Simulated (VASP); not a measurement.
# TiSi2: Ti into a neighbouring Si vacancy, part 2 of 4

How hard is this move in TiSi2: Ti into a neighbouring Si vacancy? Both ends are relaxed first, then a band of images between them. The start is a computed cell from the Materials Project.

VASP 6.6.1; PBE; plane waves and PAW (Ti, Si).

So far. Step 2 (Relax the host): The run ended after 7 ionic steps, 0.009 eV below its first step, once forces and stress met EDIFFG = -0.02.

### 3. Relax the start

System of this step: Ti9Si14. The cell holds 23 atoms: 9 Ti and 14 Si. Cell: a = 5.956 Å, b = 9.842 Å, c = 9.529 Å, α = 75.9°, β = 53.3°, γ = 50.9°. It derives from TiSi2. Nearest the centre at fractional (0.625, 0.062, 0.062): Ti9 at 1.30 Å, Ti5 at 2.31 Å, Ti4 at 2.32 Å, Si19 at 2.65 Å, Si13 at 2.69 Å, Si15 at 2.72 Å, Si17 at 2.73 Å, Ti6 at 3.32 Å.

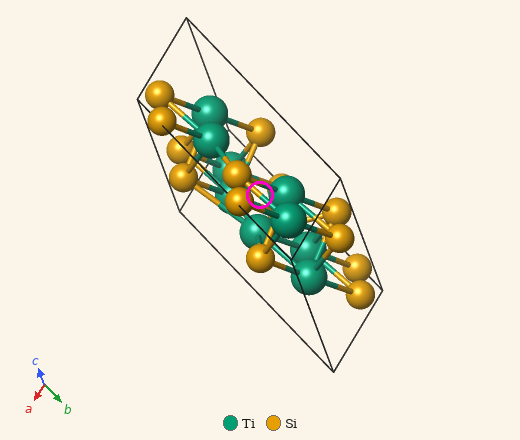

The cell of this step (titanium teal, silicon orange). A ring marks the centre wherever it is empty.

A path needs two true minima; the start is relaxed with symmetry off.

Contents of INCAR:

```
SYSTEM = Ti9Si14
PREC = Normal
ENCUT = 280
EDIFF = 1E-05
NELM = 120
ISMEAR = 1
SIGMA = 0.15
LREAL = Auto
ALGO = Fast
GGA = PE
NBANDS = 69
LASPH = .TRUE.
LORBIT = 11
LWAVE = .FALSE.
LCHARG = .FALSE.
KPAR = 3
IBRION = 2
NSW = 60
ISIF = 2
EDIFFG = -0.05
POTIM = 0.4
MAXMIX = 40
ISYM = 0
```

Contents of POSCAR:

```
Ti9Si14
1.0
    0.0000000000      4.1203740922      4.3006266949
    4.7837420174      0.0000000000      8.6012533898
    4.7837420174      8.2407481844      0.0000000000
Ti Si
9 14
Direct
    0.7513175562      0.3751095682      0.3763352596
    0.7586834709      0.3716961937      0.8728555308
    0.7545029808      0.8735962288      0.3741588624
    0.7501105028      0.8762159889      0.8750137284
    0.5015625666      0.2480976724      0.2488233401
    0.4969126986      0.2508636178      0.7516400548
    0.5026637606      0.7486870523      0.2480439234
    0.5066337728      0.7490239918      0.7498237600
    0.8444388460      0.0773741894      0.9112909079
    0.4146940370      0.0431583076      0.7050765870
    0.3994739256      0.5493850140      0.2094693044
    0.4064759342      0.5483038161      0.7102366596
    0.0866334471      0.2070726726      0.0407783554
    0.0830717222      0.2068754712      0.5435802978
    0.0858747207      0.7068341381      0.0428646596
    0.0866048159      0.7055203411      0.5448788569
    0.1623316238      0.4195802382      0.0829021200
    0.1659357053      0.4158661778      0.5807129428
    0.1577546513      0.9232490324      0.0804265864
    0.1582284224      0.9201558964      0.5797602217
    0.8362469352      0.0795927068      0.4206334854
    0.8421237124      0.5778528377      0.4175174265
    0.8351197861      0.5786062764      0.9223783318
```

Contents of KPOINTS:

```
Automatic mesh
0
Gamma
5 5 5
0 0 0
```

PAW data sets: Ti and Si (PBE family, release 64).

Command:

```bash
$ mpirun -np 3 vasp_std
```

Output:

```text
[banner, memory and clock lines left out]
running    3 mpi-ranks, on    1 nodes
 distrk:  each k-point on    1 cores,    3 groups
 distr:  one band on    1 cores,    1 groups

 POSCAR found type information on POSCAR TiSi
 POSCAR found :  2 types and      23 ions
 LDA part: xc-table for (Slater+PW92), standard interpolation
 POSCAR, INCAR and KPOINTS ok, starting setup
 FFT: planning ... GRIDC
 FFT: planning ... GRID_SOFT
 FFT: planning ... GRID
 WAVECAR not read
 entering main loop
       N       E                     dE             d eps       ncg     rms          rms(c)
DAV:   1     0.357551486179E+03    0.35755E+03   -0.20686E+04  8694   0.708E+02
DAV:   2    -0.109529709174E+03   -0.46708E+03   -0.44284E+03  8694   0.215E+02
DAV:   3    -0.169716908025E+03   -0.60187E+02   -0.56917E+02 12124   0.718E+01
DAV:   4    -0.172095954673E+03   -0.23790E+01   -0.23513E+01 11324   0.149E+01
DAV:   5    -0.172140239063E+03   -0.44284E-01   -0.44205E-01 11340   0.215E+00    0.475E+01
RMM:   6    -0.156958929152E+03    0.15181E+02   -0.10651E+02  8694   0.367E+01    0.113E+01
RMM:   7    -0.160303438928E+03   -0.33445E+01   -0.27184E+01  8865   0.162E+01    0.152E+01
RMM:   8    -0.156106850962E+03    0.41966E+01   -0.72124E+00  8694   0.102E+01    0.969E+00
RMM:   9    -0.155716719907E+03    0.39013E+00   -0.24478E+00  8752   0.473E+00    0.766E+00
RMM:  10    -0.155825462078E+03   -0.10874E+00   -0.23139E+00  8847   0.440E+00    0.383E+00
RMM:  11    -0.155685384827E+03    0.14008E+00   -0.12930E+00  8778   0.464E+00    0.247E+00
RMM:  12    -0.155630273054E+03    0.55112E-01   -0.28611E-01  8890   0.149E+00    0.159E+00
RMM:  13    -0.155603032027E+03    0.27241E-01   -0.75421E-02  8967   0.796E-01    0.103E+00
RMM:  14    -0.155598396687E+03    0.46353E-02   -0.19114E-02  9043   0.384E-01    0.822E-01
RMM:  15    -0.155596032487E+03    0.23642E-02   -0.27018E-02  8702   0.509E-01    0.494E-01
RMM:  16    -0.155593263745E+03    0.27687E-02   -0.13387E-02  8829   0.366E-01    0.171E-01
RMM:  17    -0.155593499379E+03   -0.23563E-03   -0.60380E-03  9326   0.167E-01    0.153E-01
RMM:  18    -0.155593352568E+03    0.14681E-03   -0.60081E-04  8702   0.892E-02    0.899E-02
RMM:  19    -0.155593351988E+03    0.58049E-06   -0.25518E-04  9201   0.402E-02    0.533E-02
RMM:  20    -0.155593355417E+03   -0.34297E-05   -0.80993E-05  7711   0.315E-02
   1 F= -.15559336E+03 E0= -.15559263E+03  d E =-.155593E+03
 curvature:   0.00 expect dE= 0.000E+00 dE for cont linesearch  0.000E+00
 trial: gam= 0.00000 g(F)=  0.315E+00 g(S)=  0.000E+00 ort = 0.000E+00 (trialstep = 0.100E+01)
 search vector abs. value=  0.315E+00
 bond charge predicted
       N       E                     dE             d eps       ncg     rms          rms(c)
DAV:   1    -0.155870355502E+03   -0.27700E+00   -0.79397E+00  9362   0.744E+00    0.136E+00
RMM:   2    -0.155858298103E+03    0.12057E-01   -0.20317E-01  8694   0.180E+00    0.145E+00
RMM:   3    -0.155846312459E+03    0.11986E-01   -0.52014E-02  8694   0.900E-01    0.792E-01
RMM:   4    -0.155842846564E+03    0.34659E-02   -0.25526E-02  8898   0.505E-01    0.433E-01
RMM:   5    -0.155839522355E+03    0.33242E-02   -0.14573E-02  8698   0.464E-01    0.132E-01
RMM:   6    -0.155839954566E+03   -0.43221E-03   -0.51494E-03  9513   0.161E-01    0.878E-02
RMM:   7    -0.155839953154E+03    0.14128E-05   -0.58764E-04  8726   0.826E-02    0.680E-02
RMM:   8    -0.155839915902E+03    0.37252E-04   -0.28415E-04  8946   0.519E-02    0.286E-02
RMM:   9    -0.155839915233E+03    0.66851E-06   -0.10775E-04  8353   0.360E-02    0.176E-02
RMM:  10    -0.155839915211E+03    0.22206E-07   -0.38630E-05  7100   0.193E-02
   2 F= -.15583992E+03 E0= -.15583968E+03  d E =-.246560E+00
[... from here on, the cycles between the ionic steps are left out ...]
   3 F= -.15594547E+03 E0= -.15594546E+03  d E =-.352110E+00
   4 F= -.15601233E+03 E0= -.15601218E+03  d E =-.668660E-01
   5 F= -.15606215E+03 E0= -.15606200E+03  d E =-.116687E+00
   6 F= -.15611067E+03 E0= -.15611025E+03  d E =-.485229E-01
   7 F= -.15613183E+03 E0= -.15613122E+03  d E =-.696788E-01
   8 F= -.15616532E+03 E0= -.15616461E+03  d E =-.334898E-01
   9 F= -.15618887E+03 E0= -.15618810E+03  d E =-.570396E-01
  10 F= -.15620836E+03 E0= -.15620746E+03  d E =-.194883E-01
  11 F= -.15621022E+03 E0= -.15620930E+03  d E =-.213496E-01
  12 F= -.15622102E+03 E0= -.15622023E+03  d E =-.108030E-01
  13 F= -.15622229E+03 E0= -.15622157E+03  d E =-.120689E-01
  14 F= -.15622717E+03 E0= -.15622649E+03  d E =-.487694E-02
  15 F= -.15622718E+03 E0= -.15622651E+03  d E =-.489050E-02
 curvature:  -2.39 expect dE=-0.224E-02 dE for cont linesearch -0.286E-06
 trial: gam= 0.23399 g(F)=  0.937E-03 g(S)=  0.000E+00 ort = 0.297E-04 (trialstep = 0.240E+01)
 search vector abs. value=  0.136E-02
 bond charge predicted
       N       E                     dE             d eps       ncg     rms          rms(c)
DAV:   1    -0.156228595667E+03   -0.14146E-02   -0.16339E-01  8824   0.108E+00    0.149E-01
RMM:   2    -0.156228487509E+03    0.10816E-03   -0.37993E-03  8694   0.264E-01    0.116E-01
RMM:   3    -0.156228440751E+03    0.46759E-04   -0.81764E-04  8980   0.102E-01    0.548E-02
RMM:   4    -0.156228424394E+03    0.16356E-04   -0.25492E-04  8928   0.531E-02    0.371E-02
RMM:   5    -0.156228413941E+03    0.10453E-04   -0.74548E-05  8669   0.318E-02    0.223E-02
RMM:   6    -0.156228415561E+03   -0.16199E-05   -0.25282E-05  6271   0.152E-02
  16 F= -.15622842E+03 E0= -.15622775E+03  d E =-.123613E-02
 trial-energy change:   -0.001236  1 .order   -0.001223   -0.002262   -0.000184
 step:   2.6097(harm=  2.6097)  dis= 0.00436  next Energy=  -156.228411 (dE=-0.123E-02)
 reached required accuracy - stopping structural energy minimisation
```

Run time: 19 min. Hardware: 3 MPI ranks of Intel Xeon Platinum 8259CL at 2.50GHz (Skylake/Cascade Lake), shared host; peak memory 1.4 GiB; 57 min of CPU time.

From OUTCAR (step 3):

```text
 Found     63 irreducible k-points:

   k-points           NKPTS =     63   k-points in BZ     NKDIM =     63   number of bands    NBANDS=     69

   dimension x,y,z NGX =    24 NGY =   40 NGZ =   40
   dimension x,y,z NGXF=    48 NGYF=   80 NGZF=   80

   ENCUT  =  280.0 eV  20.58 Ry    4.54 a.u.   8.13 13.43 13.00*2*pi/ulx,y,z

   NELECT =      92.0000    total number of electrons

 E-fermi :   7.0743

 k-point     1 :       0.0000    0.0000    0.0000
  band No.  band energies     occupation
    ...
     42       6.5095      2.00000
     43       6.6636      2.00075
     44       6.8222      2.03879
     45       6.8632      2.06300
     46       7.0979      0.73716
     47       7.2217     -0.04645
     48       7.4389     -0.00314
     49       7.5148     -0.00026
     50       7.7622     -0.00000
     51       7.8812     -0.00000
    ...

 k-point     2 :       0.2000    0.0000    0.0000
  band No.  band energies     occupation
    ...
     43       6.5624      2.00002
     44       6.6771      2.00117
     45       6.8041      2.02876
     46       6.9710      1.91171
     47       7.1150      0.55865
     48       7.3901     -0.01121
     49       7.4989     -0.00047
     50       7.6756     -0.00000
     51       7.8651     -0.00000
     52       7.9458     -0.00000
    ...

  Total        5.8327288     -4.2979035      1.0219183      3.1483169      1.4769967      0.3450930
  in kB       27.5604452    -20.3081846      4.8287044     14.8762300      6.9790125      1.6306119
  external PRESSURE =       4.0269883 kB  Pullay stress =       0.0000000 kB

  energy-cutoff  :      280.00
  volume of cell :      339.08
      direct lattice vectors                 reciprocal lattice vectors
     0.000000000  4.120374092  4.300626695    -0.209041373  0.121348205  0.116262125
     4.783742017  0.000000000  8.601253390     0.104520687 -0.060674102  0.058131063
     4.783742017  8.240748184  0.000000000     0.104520687  0.060674102 -0.058131063

 POSITION                                       TOTAL-FORCE (eV/Angst)
 -----------------------------------------------------------------------------------
      3.51177      6.20340      6.46483         0.004871      0.001228      0.014451
      5.98324     10.29208      6.49066        -0.010174      0.008007     -0.002594
      5.97091      6.08248     10.75192        -0.011125      0.008509      0.012824
      8.24863     10.22382     10.67909        -0.020406     -0.000426      0.012941
      2.47810      4.18085      4.39279        -0.018712     -0.013052      0.021325
      4.76643      8.22272      4.30140        -0.007686      0.001408     -0.001988
      4.77279      4.07834      8.64594         0.012824     -0.009665      0.016487
      7.12039      8.28005      8.62050         0.004700     -0.016526      0.005995
      4.97589     11.16444      3.93029         0.008535      0.004843     -0.022580
      3.62926      7.43351      2.06647        -0.009778     -0.003889      0.001575
      3.60402      3.34712      6.50547        -0.003052      0.016206      0.002771
      5.93355      7.50069      6.46384         0.009839      0.004800      0.007719
      1.11662      0.75668      2.15777         0.021367      0.003305      0.000432
      3.56269      4.80953      2.16554         0.003560      0.009380     -0.007223
      3.60511      0.59904      6.50166         0.004112      0.003061     -0.015680
      5.96693      4.78621      6.50733         0.007091      0.005405      0.007517
      2.35097      1.40586      4.33040         0.011239      0.002314      0.001108
      4.78114      5.47743      4.34877         0.002246     -0.019526     -0.013629
      4.80721      1.39273      8.62547         0.000631      0.000976     -0.027711
      7.26081      5.51123      8.64690        -0.008771      0.005528     -0.013803
      2.42092      6.96652      4.21681         0.010310     -0.003693      0.012135
      4.79089      6.87154      8.61962        -0.015806     -0.011544      0.000043
      7.13321     11.06920      8.60668         0.004183      0.003351     -0.012115
 -----------------------------------------------------------------------------------
    total drift:                               -0.008413      0.005043      0.001676

  FREE ENERGIE OF THE ION-ELECTRON SYSTEM (eV)
  ---------------------------------------------------
  free  energy   TOTEN  =      -156.2284155607 eV

  energy  without entropy=     -156.2264337656  energy(sigma->0) =     -156.22775496

 total charge
# of ion       s       p       d       tot
------------------------------------------
    1        0.419   0.656   2.615   3.689
    2        0.434   0.685   2.660   3.779
    3        0.428   0.675   2.681   3.785
    4        0.465   0.707   2.735   3.907
    5        0.452   0.694   2.648   3.794
    6        0.442   0.709   2.707   3.858
    7        0.420   0.646   2.618   3.683
    8        0.441   0.706   2.706   3.852
    9        0.467   0.565   2.481   3.514
   10        0.770   0.870   0.000   1.639
   11        0.779   0.857   0.000   1.636
   12        0.772   0.867   0.000   1.638
   13        0.769   0.863   0.000   1.632
   14        0.780   0.865   0.000   1.644
   15        0.770   0.880   0.000   1.650
   16        0.780   0.848   0.000   1.629
   17        0.770   0.884   0.000   1.653
   18        0.773   0.873   0.000   1.646
   19        0.774   0.901   0.000   1.675
   20        0.773   0.866   0.000   1.639
   21        0.789   0.844   0.000   1.633
   22        0.772   0.858   0.000   1.630
   23        0.774   0.874   0.000   1.648
--------------------------------------------------
tot         14.812  18.192  23.851  56.855

[... 1 part as in an earlier step ...]

[... 7 further parts left out ...]
```

The steps of the relaxation:

| step | energy less that of the first step (eV) | largest force (eV/Å) |
| --- | --- | --- |
| 1 | 0.0000 | 1.4630 |
| 2 | -0.2466 | 0.7758 |
| 3 | -0.3521 | 0.5077 |
| 4 | -0.4190 | 0.4869 |
| 5 | -0.4688 | 0.4650 |
| 6 | -0.5173 | 0.4097 |
| 7 | -0.5385 | 0.3374 |
| 8 | -0.5720 | 0.2603 |
| 9 | -0.5955 | 0.2624 |
| 10 | -0.6150 | 0.1356 |
| 11 | -0.6169 | 0.1673 |
| 12 | -0.6277 | 0.0938 |
| 13 | -0.6289 | 0.1022 |
| 14 | -0.6338 | 0.0591 |
| 15 | -0.6338 | 0.0593 |
| 16 | -0.6351 | 0.0312 |

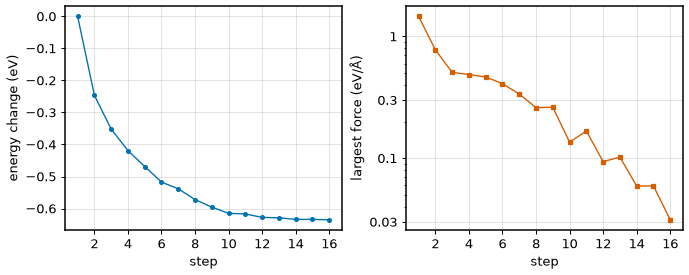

Energy and largest force along the relaxation.

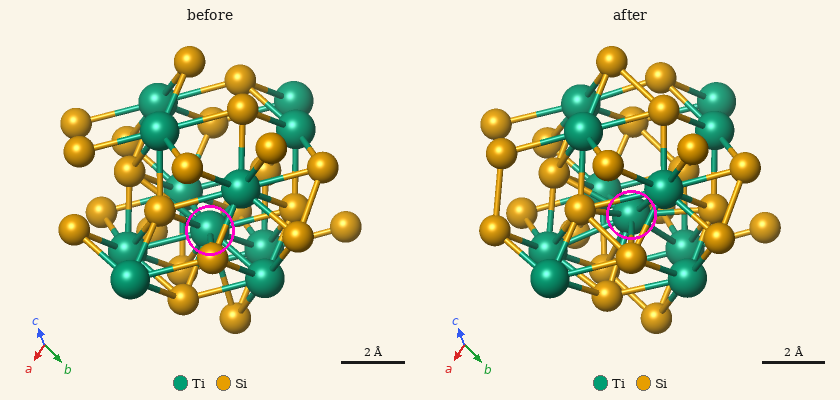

Before and after: the atoms that start within 5 Å of the centre. Ti9, which moves most, is ringed if it is among them.

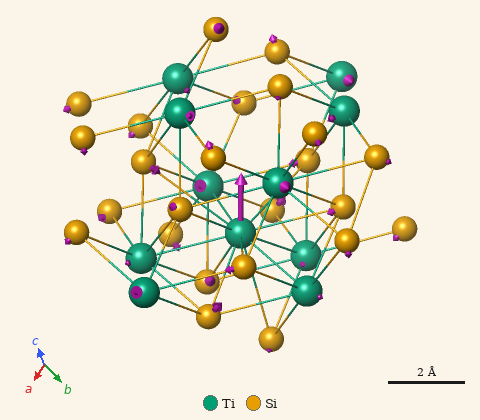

Displacements in the relaxation near the centre, exaggerated; the longest in the cell stands for 0.48 Å.

The atoms that moved most (Å):

| atom | dx | dy | dz | length |
| --- | --- | --- | --- | --- |
| Ti9 | 0.246 | 0.175 | -0.367 | 0.475 |
| Ti4 | -0.129 | -0.078 | -0.083 | 0.172 |
| Ti5 | 0.101 | 0.064 | 0.102 | 0.157 |
| Si10 | 0.050 | -0.086 | -0.088 | 0.133 |
| Si20 | 0.086 | 0.082 | 0.052 | 0.129 |
| Si15 | 0.019 | -0.108 | 0.053 | 0.122 |
| Ti3 | 0.002 | -0.110 | -0.007 | 0.110 |
| Si13 | -0.069 | 0.064 | 0.004 | 0.094 |

Final coordinates:

```xyz
23
Lattice="0.0000 4.1204 4.3006 4.7837 0.0000 8.6013 4.7837 8.2407 0.0000" Properties=species:S:1:pos:R:3 pbc="T T T"
Ti    3.5118    6.2034    6.4648
Ti    5.9832   10.2921    6.4907
Ti    5.9709    6.0825   10.7519
Ti    8.2486   10.2238   10.6791
Ti    2.4781    4.1809    4.3928
Ti    4.7664    8.2227    4.3014
Ti    4.7728    4.0783    8.6459
Ti    7.1204    8.2801    8.6205
Ti    4.9759   11.1644    3.9303
Si    3.6293    7.4335    2.0665
Si    3.6040    3.3471    6.5055
Si    5.9335    7.5007    6.4638
Si    1.1166    0.7567    2.1578
Si    3.5627    4.8095    2.1655
Si    3.6051    0.5990    6.5017
Si    5.9669    4.7862    6.5073
Si    2.3510    1.4059    4.3304
Si    4.7811    5.4774    4.3488
Si    4.8072    1.3927    8.6255
Si    7.2608    5.5112    8.6469
Si    2.4209    6.9665    4.2168
Si    4.7909    6.8715    8.6196
Si    7.1332   11.0692    8.6067
```

Numbers from this step:

* electronic steps: 120
* electrons: 92
* free energy (TOTEN): -156.2284 eV
* energy at zero smearing: -156.2278 eV
* Fermi energy: 7.074 eV

The run ended after 16 ionic steps, 0.635 eV below its first step, once the forces on the free atoms met EDIFFG = -0.05.

[end of part 2 of 4]

[Lines on the potential files, build, host, timing and source positions are cut from VASP's logs without a mark.]

[Logs are printed without paths, hosts, clocks, repeated set-up lines and the standing remarks that a program may print on its own settings, such as how far it seeks lower states.]

[Hosts, paths, dates, database ids (printed as entryN), source tags and the programs' standing remarks are cut or masked in the printed files.]

[Runs that stopped without an error message from VASP are left out.]
